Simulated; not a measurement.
# Which transitions make the dielectric constant of TiO₂?

Rutile (TiO₂) in the tetragonal space group P4₂/mnm, with a = 4.592 Å and c = 2.957 Å. The program computed the response with PBE, from independent transitions between the bands, on a mesh of 6 × 6 × 8 k-points, with Gaussian lines of 0.17 eV full width. The field points across the optic axis.

All transitions between bands add to the electrons' share of the dielectric constant, ε∞, each weighted by the inverse of its energy.

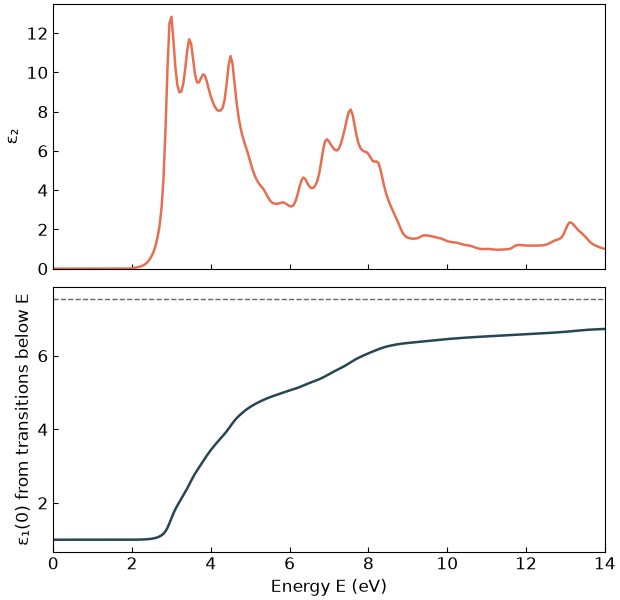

The lower curve adds up the transitions by ε₁(0) = 1 + (2/π) ∫ ε₂(E)/E dE, from zero to the energy on the axis. The dashed line marks where the run's own curve of ε₁ starts, 7.53. Half of what exceeds 1 is reached at 4.6 eV; transitions above 8 eV add 1.47. The integral ends at 6.73; the missing 0.80 belongs to transitions beyond the plot. Weighted with E instead of 1/E, the same integral counts electrons: up to 14 eV it comes to 4.2 electrons for each TiO₂.

Without local fields ε∞ as a rule comes out larger than with them. Excitons are missing, so measured absorption is stronger near its onset. Since PBE tends to underestimate gaps, a measured ε∞ is probably lower.

Run time: 23 s on 4 threads of Intel Xeon Platinum 8488C (Sapphire Rapids), shared host (SCF and optical response, PBE, TiO2, 6 atoms, k-mesh 5×5×8, cutoff 420 eV, dense mesh 6×6×8).
